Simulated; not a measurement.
# Cu3Au (Pm-3m): the Drude term of Re ε in the infrared

Re ε of Cu3Au (Pm-3m) at low photon energies is read from one computed spectrum; the carriers' damping was typed as γ = 0.03 eV.

The structure is cubic, space group Pm-3m (No. 221). Conventional cell: a = 3.740 Å, b = 3.740 Å, c = 3.740 Å, α = 90.00°, β = 90.00°, γ = 90.00°. Around Au on site a lie 12 Cu at 2.64 Å. Around Cu on site c lie 4 Au at 2.64 Å and 8 Cu at 2.64 Å.

Method: PBE, independent particles, k-mesh 10×10×10 with interpolation inside its cells, Gaussian parameter 0.1 eV.

Launch of the response step: `dft run input.yaml --threads 4 --pin off --max-ram 8192MiB --backend cpu --events-out ev --progress --plain --runs-dir out`. The run took 41 s, on 4 threads of Intel(R) Xeon(R) 6975P-C (Granite Rapids), on a shared host.

```
photon energy E (eV)  wavelength (µm)    Re ε
                0.25             4.96  -652.9
                0.30             4.13  -475.7
                0.35             3.54  -412.0
                0.40             3.10  -377.8
                0.50             2.48  -285.1
                0.60             2.07  -203.2
                0.70             1.77       ?
```

A Drude term over a constant background gives Re ε = ε_b − ωp²/(E² + γ²), linear in 1/(E² + γ²).

Working, on the rows shown:

| x = 1/(E² + γ²) (eV⁻²) | y = Re ε |
| --- | --- |
| 15.7729 | -652.9 |
| 11.0011 | -475.7 |
| 8.10373 | -412 |
| 6.21504 | -377.8 |
| 3.98565 | -285.1 |
| 2.77085 | -203.2 |

Means: x̄ = 7.9749, ȳ = -401.12. Σ(x − x̄)(y − ȳ) = -3724, Σ(x − x̄)² = 116.1. Slope = -3724 / 116.1 = -32.09; intercept = ȳ − slope · x̄ = -145.24. The line misses the rows shown by at most 33.

Q: Fill in the last column of the withheld row.

A: At x = 2.0371 the line gives y = -210.6. The run gave -154.1, so the extrapolation is off by 57, 11 % of the range in the table.

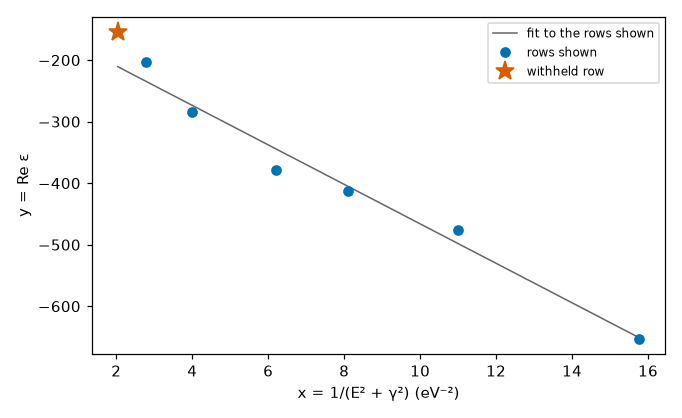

Refitted with all rows, the slope is -34.05 and the intercept -123.16. These give ωp = √(−slope) = 5.84 eV, against 7.29 eV from the program's Fermi-surface sum, and an intercept of -123.2. Taking the program's Drude term off the rows leaves 186 at the lowest energy and -46 at the highest, so the background isn't constant: interband transitions lie in or near the window, and neither fitted number can be trusted. The values come from a sum over the points of one k-mesh and carry its error, which is largest for Fermi-surface quantities. Spin-orbit coupling is left out.

[Logs are printed without paths, hosts, clocks, repeated set-up lines and the standing remarks that a program may print on its own settings, such as how far it seeks lower states.]
